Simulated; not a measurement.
# Charge state +2 of H_P in BP (F-43m)

How does the lattice of BP (F-43m) respond to H_P at charge +2, and which states lie at the filling edge? The model is a cell of 54 host atoms with 1 P taken out and 1 H put in.

Main program and level: unnamed code; plane-wave PAW DFT, r2SCAN; relaxation and single points of a defect supercell at fixed charge in a uniform background.

## 1. The structure

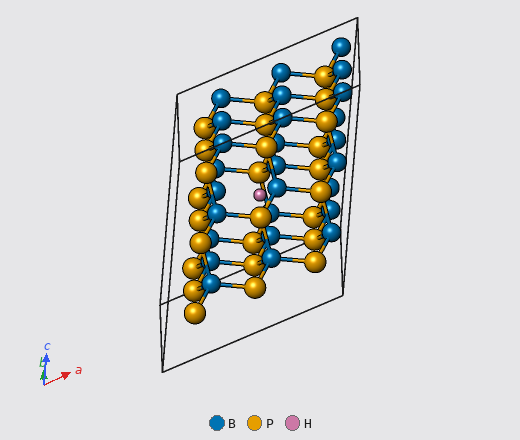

Start, viewed slightly off an axis; boron blue, phosphorus orange, hydrogen pink.

The cell holds 54 atoms: 27 B, 26 P and 1 H. Its edges and angles: a = 9.623 Å, b = 9.623 Å, c = 9.623 Å, α = 60.0°, β = 60.0°, γ = 60.0°. It derives from BP (space group F-43m). Nearest the centre at fractional (0.250, 0.583, 0.583): H10 at 0.00 Å, B35 at 1.96 Å, B29 at 1.96 Å, B17 at 1.96 Å, B33 at 1.96 Å, P28 at 3.21 Å, P14 at 3.21 Å, P6 at 3.21 Å. The cell carries charge +2.

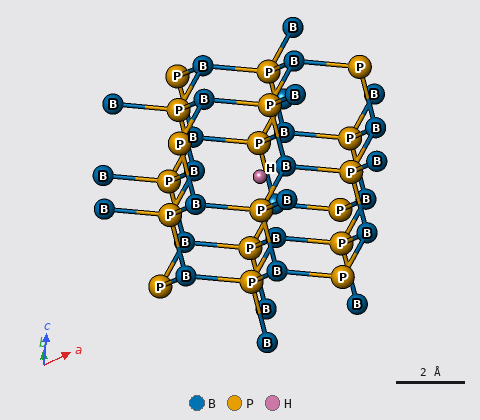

The atoms within 5 Å of the centre.

Structure file:

```xyz
54
Lattice="0.0000 6.8046 6.8046 6.8046 0.0000 6.8046 6.8046 6.8046 0.0000" Properties=species:S:1:pos:R:3 pbc="T T T"
B     0.0000    0.0000    0.0000
P     3.4023    3.4023    3.4023
B     2.2682    2.2682    0.0000
P     5.6705    5.6705    3.4023
B     4.5364    4.5364    0.0000
P     7.9386    7.9386    3.4023
B     2.2682    0.0000    2.2682
P     5.6705    3.4023    5.6705
B     4.5364    2.2682    2.2682
H     7.9386    5.6705    5.6705
B     6.8046    4.5364    2.2682
P    10.2068    7.9386    5.6705
B     4.5364    0.0000    4.5364
P     7.9386    3.4023    7.9386
B     6.8046    2.2682    4.5364
P    10.2068    5.6705    7.9386
B     9.0727    4.5364    4.5364
P    12.4750    7.9386    7.9386
B     0.0000    2.2682    2.2682
P     3.4023    5.6705    5.6705
B     2.2682    4.5364    2.2682
P     5.6705    7.9386    5.6705
B     4.5364    6.8046    2.2682
P     7.9386   10.2068    5.6705
B     2.2682    2.2682    4.5364
P     5.6705    5.6705    7.9386
B     4.5364    4.5364    4.5364
P     7.9386    7.9386    7.9386
B     6.8046    6.8046    4.5364
P    10.2068   10.2068    7.9386
B     4.5364    2.2682    6.8046
P     7.9386    5.6705   10.2068
B     6.8046    4.5364    6.8046
P    10.2068    7.9386   10.2068
B     9.0727    6.8046    6.8046
P    12.4750   10.2068   10.2068
B     0.0000    4.5364    4.5364
P     3.4023    7.9386    7.9386
B     2.2682    6.8046    4.5364
P     5.6705   10.2068    7.9386
B     4.5364    9.0727    4.5364
P     7.9386   12.4750    7.9386
B     2.2682    4.5364    6.8046
P     5.6705    7.9386   10.2068
B     4.5364    6.8046    6.8046
P     7.9386   10.2068   10.2068
B     6.8046    9.0727    6.8046
P    10.2068   12.4750   10.2068
B     4.5364    4.5364    9.0727
P     7.9386    7.9386   12.4750
B     6.8046    6.8046    9.0727
P    10.2068   10.2068   12.4750
B     9.0727    9.0727    9.0727
P    12.4750   12.4750   12.4750
```

Known beforehand: the electronic dielectric constant, 9.31, and the static one, 9.42, computed on the host (DFPT, PBEsol, on the r2SCAN cell), and a cell off the functional's own equilibrium shifts the ionic part.

The cell's shortest repeat is 9.6 Å.

The run is spin-polarised, with the moment locked to 2 μB.

## 2. Relaxing the atoms, r2SCAN

Random displacements of about 0.05 Å break the site symmetry at the start, so that the relaxation can reach a distorted minimum if there is one. Forces are taken on a 2×2×2 shifted mesh. The cell holds 2 electrons fewer than the neutral one, with a uniform background that keeps it neutral on the whole. The moment is locked at 2 μB to get this spin state; other moments, where tried, are runs of their own.

Contents of qp2_M2.relax/input.yaml:

```yaml
crystal:
  lattice:
    - [0.0, 2.26818541, 2.26818541]
    - [2.26818541, 0.0, 2.26818541]
    - [2.26818541, 2.26818541, 0.0]
  atoms:
    - { symbol: B, position: [0.0, 0.0, 0.0] }
    - { symbol: P, position: [0.75, 0.75, 0.75] }
  supercell: [3, 3, 3]
  defects: [{ substitution: { at: 9, symbol: H } }]
total_charge: 2
basis:
  ecutwfc: 500
  xc_grid: 2
hamiltonian:
  xc: r2scan
  pseudopotentials: { kind: paw, paw: { folder: soft_1 } }
kpoints:
  mp_grid: { grid: [2, 2, 2], shift: [0.5, 0.5, 0.5] }
magnetization:
  spin_polarized: true
  initial_magnetization: 2
  spin_locking: { lock_magnetization: hard }
scf:
  occupations: { method: fixed }
  max_iter: 80
output:
  forces: true
  charged_corrections: { epsilon: 9.31, static_epsilon: 9.42 }
relax:
  f_tol: 0.02
  max_steps: 80
  random_displacement: { amplitude: 0.05, seed: 3563 }
checkpoint:
  write: "../qp2_M2.relax.run"
  compress: false
  write_wavefunctions: true
  write_every: 100000
```

On the command line:

```bash
$ dft run input.yaml --threads 4 --pin off --max-ram 7536MiB --backend cpu --events-out ev --progress --plain --runs-dir out
```

Numbers of over 12 decimals in the logs are rounded to 6 here.

What it wrote:

```text
[... repeated set-up lines and file paths are left out, and long positions are rounded to six places ...]
Warning: This run holds its total moment fixed (magnetization.spin_locking.lock_magnetization: hard) and mixes its density by anderson or broyden (scf.mixing.algorithm, typed or taken by auto). [...]
Engine: dft, aarch64-unknown-linux-gnu
Pseudopotentials: kind: paw
Pseudopotential: B, paw, valence charge 3, recommended cutoff 500 eV (meta_gga), soft_1/B.paw
Pseudopotential: P, paw, valence charge 5, recommended cutoff 500 eV (meta_gga), soft_1/P.paw
Pseudopotential: H, paw, valence charge 1, recommended cutoff 500 eV (meta_gga), soft_1/H.paw
Functional definition: r2SCAN
  parameter k0 = 0.174
  parameter k1 = 0.065
  parameter a1 = 4.9479
  exchange = r2scan_x(k0 = k0, k1 = k1, a1 = a1)
  correlation = r2scan_c
Crystal: 54 atoms, lattice volume = 630.129 Å³
Basis set: ecut = 500 eV, 16049 PW (Γ), exchange–correlation on 144×144×144 points (8 copies of the dense FFT grid, shifted against one another)
Bands: 160, of which v1, the nominal top of the filled ones, is band 105 counted from 1 (104 counted from 0)
Symmetry: 1 space group operations
k-points: 4 of 8 (time reversal used)
Non-local potential: B, projectors of the file, l = 0: 2, l = 1: 2, l = 2: 1
Non-local potential: P, projectors of the file, l = 0: 2, l = 1: 2, l = 2: 1
Non-local potential: H, projectors of the file, l = 0: 2, l = 1: 1
PAW form: soft (Blöchl's): semilocal exchange-correlation on the pseudo side does not see the compensation charge
PAW frozen core: B, regenerated for the run's functional (the file was generated under x = pbe(κ = 0.804, μ = 0.219515), c = pbe(β = 0.066725))
PAW frozen core: P, regenerated for the run's functional (the file was generated under x = pbe(κ = 0.804, μ = 0.219515), c = pbe(β = 0.066725))
PAW one-centre angular grid: B, 302 points (default); XC on 223 of its mesh's 2233 points in the sphere
PAW one-centre angular grid: P, 302 points (default); XC on 160 Gauss nodes
PAW one-centre angular grid: H, 302 points (default); XC on 160 Gauss nodes
Starting moments: Σ|m| = 2 μB on 54 of 54 sites
Initial wavefunctions: pseudopotential atomic-orbital guess
Functional: x = r2scan, c = r2scan; τ floored in thin density (d = 2e-4 eV/Å³)
SCF iter   1: F=—  HF=-24026.478394 eV  |F-HF|=—  |Δ(HF+E_count)|=         —  Δρ=4.19e-2 (↑4.19e-2 ↓4.15e-2)  dr2=4.69e1  dr2_τ=1.28e0  dr2_m=4.10e-2  M=2.000 μB ∫|m|=2.000 μB  β_m=1.20  ethr=3.10e-3  ⟨swp⟩=6.0  Hψ=5066  notcnv=0  defer=400
preconditioner: auto → Resta (q_TF=auto, 2.272 Å⁻¹)  ε∞=4.4  [insulator: Δε(μ)=0.157 eV  Ē_g=11.565 eV  n_scr=136 (ndim 8)  ℏωp=21.4 eV  f_vac=0.000  ε∞_Penn≈4.4]
spin=Collinear: Resta preconditioning applied to the charge; magnetization (m = ρ↑ − ρ↓) channel mixes plain (no charge-response kernel on spin).
SCF iter   2: F=—  HF=-24020.301685 eV  |F-HF|=—  |Δ(HF+E_count)|=    6.18e0  Δρ=2.89e-2 (↑2.89e-2 ↓2.89e-2)  dr2=2.13e1  dr2_τ=4.47e-2  dr2_m=2.37e-3  M=2.000 μB ∫|m|=2.079 μB  β_m=1.20  ethr=3.10e-3  ⟨swp⟩=2.0  Hψ=2068  notcnv=0  defer=416  κ⁻¹=1.0e0(r=1)
SCF iter   3: F=—  HF=-24017.302321 eV  |F-HF|=—  |Δ(HF+E_count)|=    3.00e0  Δρ=1.01e-2 (↑9.95e-3 ↓1.01e-2)  dr2=2.36e0  dr2_τ=8.64e-3  dr2_m=9.98e-4  M=2.000 μB ∫|m|=2.254 μB  β_m=1.20  ethr=3.10e-3  ⟨swp⟩=3.0  Hψ=1765  notcnv=0  defer=423  κ⁻¹=6.0e-2(r=2)
SCF iter   4: F=—  HF=-24017.222793 eV  |F-HF|=—  |Δ(HF+E_count)|=   7.95e-2  Δρ=4.95e-3 (↑4.95e-3 ↓4.92e-3)  dr2=6.65e-1  dr2_τ=1.78e-3  dr2_m=9.32e-5  M=2.000 μB ∫|m|=2.242 μB  β_m=1.20  ethr=1.13e-3  ⟨swp⟩=2.8  Hψ=1616  notcnv=0  defer=424  κ⁻¹=7.6e-3(r=3)
SCF iter   5: F=—  HF=-24017.198735 eV  |F-HF|=—  |Δ(HF+E_count)|=   2.41e-2  Δρ=1.06e-3 (↑1.01e-3 ↓1.06e-3)  dr2=2.38e-2  dr2_τ=3.93e-4  dr2_m=2.02e-4  M=2.000 μB ∫|m|=2.200 μB  β_m=1.20  ethr=3.17e-4  ⟨swp⟩=3.0  Hψ=1714  notcnv=0  defer=424  κ⁻¹=1.5e-4(r=4)
SCF iter   6: F=—  HF=-24017.203215 eV  |F-HF|=—  |Δ(HF+E_count)|=   4.48e-3  Δρ=6.66e-4 (↑6.66e-4 ↓6.54e-4)  dr2=7.24e-3  dr2_τ=1.10e-4  dr2_m=3.13e-5  M=2.000 μB ∫|m|=2.218 μB  β_m=1.20  ethr=1.13e-5  ⟨swp⟩=3.0  Hψ=1485  notcnv=0  defer=424  κ⁻¹=1.2e-4(r=5)
SCF iter   7: F=—  HF=-24017.206317 eV  |F-HF|=—  |Δ(HF+E_count)|=   3.10e-3  Δρ=3.05e-4 (↑3.05e-4 ↓3.00e-4)  dr2=1.36e-3  dr2_τ=2.71e-5  dr2_m=8.88e-6  M=2.000 μB ∫|m|=2.222 μB  β_m=1.20  ethr=3.45e-6  ⟨swp⟩=2.2  Hψ=1929  notcnv=0  defer=424  κ⁻¹=1.7e-5(r=6)
SCF iter   8: F=—  HF=-24017.206945 eV  |F-HF|=—  |Δ(HF+E_count)|=   6.29e-4  Δρ=1.51e-4 (↑1.45e-4 ↓1.51e-4)  dr2=2.70e-4  dr2_τ=4.92e-6  dr2_m=4.79e-6  M=2.000 μB ∫|m|=2.217 μB  β_m=1.20  ethr=6.47e-7  ⟨swp⟩=2.0  Hψ=1437  notcnv=0  defer=424  κ⁻¹=7.4e-6(r=7)
SCF iter   9: F=—  HF=-24017.207168 eV  |F-HF|=—  |Δ(HF+E_count)|=   2.23e-4  Δρ=5.37e-5 (↑5.37e-5 ↓4.84e-5)  dr2=6.14e-5  dr2_τ=3.46e-7  dr2_m=1.23e-6  M=2.000 μB ∫|m|=2.217 μB  β_m=1.20  ethr=1.29e-7  ⟨swp⟩=2.1  Hψ=1515  notcnv=0  defer=424  κ⁻¹=1.1e-6(r=8)
SCF iter  10: F=—  HF=-24017.207178 eV  |F-HF|=—  |Δ(HF+E_count)|=   9.55e-6  Δρ=1.85e-5 (↑1.76e-5 ↓1.85e-5)  dr2=4.42e-6  dr2_τ=1.06e-7  dr2_m=4.85e-7  M=2.000 μB ∫|m|=2.217 μB  β_m=1.20  ethr=4.76e-9  ⟨swp⟩=3.0  Hψ=4196  notcnv=0  κ⁻¹=4.7e-7(r=8)
SCF iter  11: F=—  HF=-24017.207182 eV  |F-HF|=—  |Δ(HF+E_count)|=   3.88e-6  Δρ=8.71e-6 (↑8.71e-6 ↓8.34e-6)  dr2=1.18e-6  dr2_τ=4.05e-8  dr2_m=1.80e-7  M=2.000 μB ∫|m|=2.216 μB  β_m=1.20  ethr=2.10e-9  ⟨swp⟩=3.9  Hψ=3044  notcnv=0  κ⁻¹=1.0e-6(r=8)
SCF iter  12: F=-24017.207183 eV  HF=-24017.207183 eV  |F-HF|=2.21e-7  |Δ(HF+E_count)|=   1.13e-6  Δρ=4.26e-6 (↑4.18e-6 ↓4.26e-6)  dr2=3.60e-7  dr2_τ=1.58e-8  dr2_m=1.71e-8  M=2.000 μB ∫|m|=2.216 μB  ethr=5.61e-10  ⟨swp⟩=4.1  Hψ=3056  notcnv=0
SCF 1 converged in 12 iterations: F = -24017.207183 eV  dr2 = 3.60e-7
  greatest PAW one-centre occupation: 0.765 electrons in one spin orbital (limit 2), on the P atom at site 25 (counted from 0), in its partial waves of l = 0
relax step   1: F+E_penalty+E_count = -24017.20718257 eV  Δ(F+E_penalty+E_count) = +0.000e0 eV  max|allowed force component| = 2.048e0 eV/Å  Δτ_max = 0.0000 Å  (12 SCF iters, dr2 threshold 1.00e-5 eV, accepted)
[... the SCF cycles and remarks between the steps are left out from here to the last step ...]
relax step   2: F+E_penalty+E_count = -24018.75835042 eV  Δ(F+E_penalty+E_count) = -1.551e0 eV  max|allowed force component| = 8.795e-1 eV/Å  Δτ_max = 0.1526 Å  (9 SCF iters, dr2 threshold 1.00e-4 eV, accepted)
[...]
SCF iter   4: F=—  HF=-24020.207825 eV  |F-HF|=—  |Δ(HF+E_count)|=   2.19e-4  Δρ=1.56e-5 (↑1.49e-5 ↓1.56e-5)  dr2=4.77e-6  dr2_τ=4.18e-8  dr2_m=3.08e-7  M=2.000 μB ∫|m|=2.166 μB  β_m=1.20  ethr=1.77e-8  ⟨swp⟩=2.4  Hψ=1507  notcnv=0  defer=406  κ⁻¹=3.2e-2(r=3)
SCF iter   5: F=—  HF=-24020.207828 eV  |F-HF|=—  |Δ(HF+E_count)|=   2.49e-6  Δρ=1.18e-5 (↑1.18e-5 ↓9.27e-6)  dr2=3.23e-6  dr2_τ=1.07e-8  dr2_m=1.12e-7  M=2.000 μB ∫|m|=2.166 μB  β_m=1.20  ethr=2.27e-9  ⟨swp⟩=2.5  Hψ=1698  notcnv=0  defer=406  κ⁻¹=2.6e-3(r=4)
SCF iter   6: F=—  HF=-24020.207828 eV  |F-HF|=—  |Δ(HF+E_count)|=   2.00e-7  Δρ=5.82e-6 (↑5.82e-6 ↓5.44e-6)  dr2=6.92e-7  dr2_τ=3.24e-9  dr2_m=1.41e-8  M=2.000 μB ∫|m|=2.166 μB  β_m=1.20  ethr=1.54e-9  ⟨swp⟩=2.6  Hψ=1714  notcnv=0  defer=406  κ⁻¹=1.5e-3(r=5)
SCF iter   7: F=—  HF=-24020.207828 eV  |F-HF|=—  |Δ(HF+E_count)|=   1.48e-8  Δρ=2.96e-6 (↑2.96e-6 ↓2.53e-6)  dr2=1.97e-7  dr2_τ=1.93e-9  dr2_m=1.75e-8  M=2.000 μB ∫|m|=2.166 μB  β_m=1.20  ethr=3.30e-10  ⟨swp⟩=2.1  Hψ=1620  notcnv=0  defer=406  κ⁻¹=4.0e-4(r=6)
SCF iter   8: F=—  HF=-24020.207828 eV  |F-HF|=—  |Δ(HF+E_count)|=   1.09e-7  Δρ=1.22e-6 (↑1.01e-6 ↓1.22e-6)  dr2=3.17e-8  dr2_τ=1.42e-10  dr2_m=1.27e-9  M=2.000 μB ∫|m|=2.166 μB  β_m=1.20  ethr=4.76e-11  ⟨swp⟩=5.0  Hψ=3701  notcnv=0  κ⁻¹=7.8e-5(r=7)
SCF iter   9: F=-24020.207828 eV  HF=-24020.207828 eV  |F-HF|=2.15e-9  |Δ(HF+E_count)|=   1.48e-8  Δρ=5.77e-7 (↑5.66e-7 ↓5.77e-7)  dr2=8.01e-9  dr2_τ=4.34e-11  dr2_m=9.79e-11  M=2.000 μB ∫|m|=2.166 μB  ethr=1.51e-11  ⟨swp⟩=4.5  Hψ=3248  notcnv=0
SCF 10 converged in 9 iterations: F = -24020.207828 eV  dr2 = 8.01e-9
relax step  10: F+E_penalty+E_count = -24020.20782814 eV  Δ(F+E_penalty+E_count) = -2.037e-4 eV  max|allowed force component| = 1.615e-2 eV/Å  Δτ_max = 0.0063 Å  (9 SCF iters, accepted)
NSCF: frozen V_eff on 4 k-points
the band table was solved once a step of the walk had ended and its energy, with any forces and stress, was formed, with the checks that follow a solve (7925 applications of the Hamiltonian). They found nothing against the state; [...]
iter 1 solved again at ethr=3.83e-12 eV; its pass at ethr=3.10e-3 eV (dr2=8.03e-9 eV) is discarded
SCF iter   1: F=—  HF=-24020.207828 eV  |F-HF|=—  |Δ(HF+E_count)|=         —  Δρ=5.77e-7 (↑5.66e-7 ↓5.77e-7)  dr2=8.01e-9  dr2_τ=4.34e-11  dr2_m=9.85e-11  M=2.000 μB ∫|m|=2.166 μB  β_m=1.20  ethr=3.83e-12  ⟨swp⟩=1.0  Hψ=3552  notcnv=0
SCF iter   2: F=-24020.207828 eV  HF=-24020.207828 eV  |F-HF|=1.42e-9  |Δ(HF+E_count)|=   1.70e-9  Δρ=4.31e-7 (↑4.31e-7 ↓4.27e-7)  dr2=4.70e-9  dr2_τ=2.30e-11  dr2_m=2.47e-11  M=2.000 μB ∫|m|=2.166 μB  ethr=3.81e-12  ⟨swp⟩=2.5  Hψ=2156  notcnv=0
SCF 11 converged in 2 iterations: F = -24020.207828 eV  dr2 = 4.70e-9
NSCF: frozen V_eff on 4 k-points
the band table was solved once a step of the walk had ended and its energy, with any forces and stress, was formed, with the checks that follow a solve (4866 applications of the Hamiltonian). They found nothing against the state; [...]
SCF converged after 2 iterations
Stability not checked: this state was not tested for a lower state beside it, because the mixer in use, unlike msr1, does not test its closes by its own steps (another_mixer; see scf.mixing.algorithm and scf.lower_state_search)
Magnetization: 2.0000 μB (106.0000 up, 104.0000 down)
Absolute magnetization: 2.1693 μB (∫|ρ↑−ρ↓|, with the PAW one-centre terms)
Spin contamination: 0.0247 ħ² per cell (⟨S²⟩ above its minimum at these occupations)
Per-site moments (μB) at R_I (Å): [(0.013958, 0.805846), (0.00737584, 0.806399), (0.015855, 0.804271), [... 51 left out ...]
Free energy (F): -24020.207828 eV
Harris-Foulkes:  -24020.207828 eV  (|F-HF|=1.42e-9)
Internal energy: -24020.207828 eV  (E = F + TS)
E sigma→0 (E₀):  -24020.207828 eV
Fermi energy:    8.724286 (↑ 9.015591, ↓ 8.432982) eV
--- Per-component energies (eV) ---
  E_band       = 422.936621
  E_kinetic    = 3156.644759
  E_local      = -1825.860603  (includes V_loc(G=0)·N_el)
  E_nonlocal   = 1017.731842
  E_hartree    = 532.707763
  E_xc         = -2654.867424
  E_vxc        = -2852.602013  (∫ρ·V_xc dr)
  E_paw        = -16865.098721  (= ΣΔE_a)
  E_vpaw       = -267.979203  (= ΣTr[D̂ρ^β])
  E_aug_tail   = -0.000071  (compensation charges beyond the density's cutoff)
  E_vtau       = 129.586738  (kinetic-family band-sum trace: ∫τ·v_τ [+ j·A + Jᵃ·Aᵃ] dr)
  E_ewald      = -7378.605535
  E_core_change = -2.859838  (= ΣΔE_core)
  E_smearing   = -0.000000  (= −TS)
  E_closure    = 0.000000  (closes the sum)
  E_deformation_potential = 31.819051  (in the stress; not in F)
  Σ components = -24020.207828   (vs F -24020.207828, Δ=0.00e0)
--- Forces (eV/Å), atoms counted from 1 ---
  atom   1  B     -0.00116889    -0.00064125     0.00130432
  atom   2  P      0.00043625    -0.00127830    -0.00122589
  [... 5 atoms left out ...]
  atom   8  P     -0.00290737    -0.00244383    -0.00332260
  [... 1 atom left out ...]
  atom  10  H      0.01039318    -0.01493358     0.00903757
  [... 3 atoms left out ...]
  atom  14  P     -0.00165171    -0.00366979     0.00163181
  [... 1 atom left out ...]
  atom  16  P      0.00566339     0.00295017     0.00207330
  atom  17  B      0.00115715    -0.00233241     0.00049286
  [... 4 atoms left out ...]
  atom  22  P     -0.00037748     0.00158515    -0.00073841
  [... 3 atoms left out ...]
  atom  26  P     -0.00162825     0.00221788     0.00082012
  [... 2 atoms left out ...]
  atom  29  B     -0.01170825     0.01611870    -0.00946080
  [... 3 atoms left out ...]
  atom  33  B      0.00127895    -0.00157369     0.00317814
  [... 1 atom left out ...]
  atom  35  B      0.00127337    -0.00320112     0.00294616
  [... 19 atoms left out ...]
  max |Σ_I F_I| component: 4.58e-3 eV/Å
--- Charged-cell corrections in eV (Makov–Payne, q = +2.000 e, ε = 9.420) ---
  F (periodic)     = -24020.207828  (uncorrected; the corrections below are reported, never added to it)
  E_corr1          = +1.029977  (monopole, q²α_M/2εL)
  F Makov-Payne    = -24019.177852  (F + E_corr1; no measured alignment; for a localised charge, not one spread in a band: unchecked)
  no potential alignment in this run, which stands beside a crystal: run the host's input off dft write-host-input, and read the two finished runs by dft place-levels (neither reads a slab, a wire or a sheet, whose cell leaves a vacuum)
--- Band table (eV; the first three rows and the last of 8) ---
  k-point 0 ↑: bands = ["-7.2138", "-6.2049", "-5.6078", "-5.5791", [... 152 left out ...] "15.2676", "15.5205", "15.5557", "15.7708"]
  k-point 1 ↑: bands = ["-6.8802", "-6.5341", "-6.1832", "-5.8932", [... 152 left out ...] "15.2915", "15.3509", "15.4714", "15.5266"]
  [... further k-points left out ...]
--- Relaxed structure (10 steps of the walk, 9 accepted, 0 SCFs on fresh bases) ---
  F+E_penalty+E_count = -24020.20782814 eV   max|allowed force component| = 1.615e-2 eV/Å
  atoms:
    - { symbol: B, position: [-0.000940, 0.001729, -0.000371] }
    - { symbol: P, position: [0.249901, 0.251673, 0.250133] }
    [... 5 atoms left out ...]
    - { symbol: P, position: [0.248122, 0.583019, 0.252187] }
    [... 1 atom left out ...]
    - { symbol: H, position: [0.281431, 0.487957, 0.615252] }
    [... 3 atoms left out ...]
    - { symbol: P, position: [0.248309, 0.920376, 0.250934] }
    [... 1 atom left out ...]
    - { symbol: P, position: [0.248486, 0.920278, 0.582419] }
    - { symbol: B, position: [-0.036826, 0.680485, 0.678774] }
    [... 4 atoms left out ...]
    - { symbol: P, position: [0.581661, 0.252174, 0.583983] }
    [... 3 atoms left out ...]
    - { symbol: P, position: [0.584476, 0.583307, 0.251657] }
    [... 2 atoms left out ...]
    - { symbol: B, position: [0.333017, 0.333015, 0.666958] }
    [... 3 atoms left out ...]
    - { symbol: B, position: [0.344821, 0.680468, 0.297144] }
    [... 1 atom left out ...]
    - { symbol: B, position: [0.344646, 0.680808, 0.678600] }
    [... 19 atoms left out ...]
```

It took 12 min on 4 threads of Arm Neoverse V1, shared host; peak memory 3.5 GiB.

[end of part 1 of 2]

[Logs are printed without paths, hosts, clocks, repeated set-up lines and the standing remarks that a program may print on its own settings, such as how far it seeks lower states.]

[Hosts, paths, dates, database ids (printed as entryN), source tags and the programs' standing remarks are cut or masked in the printed files.]

[A defect's name tells the site on which it was built; relaxed atoms can leave that site.]

[For some hosts the program warned that the k-mesh of the response run may be too coarse for force constants and the static dielectric constant; such warnings are not shown here.]
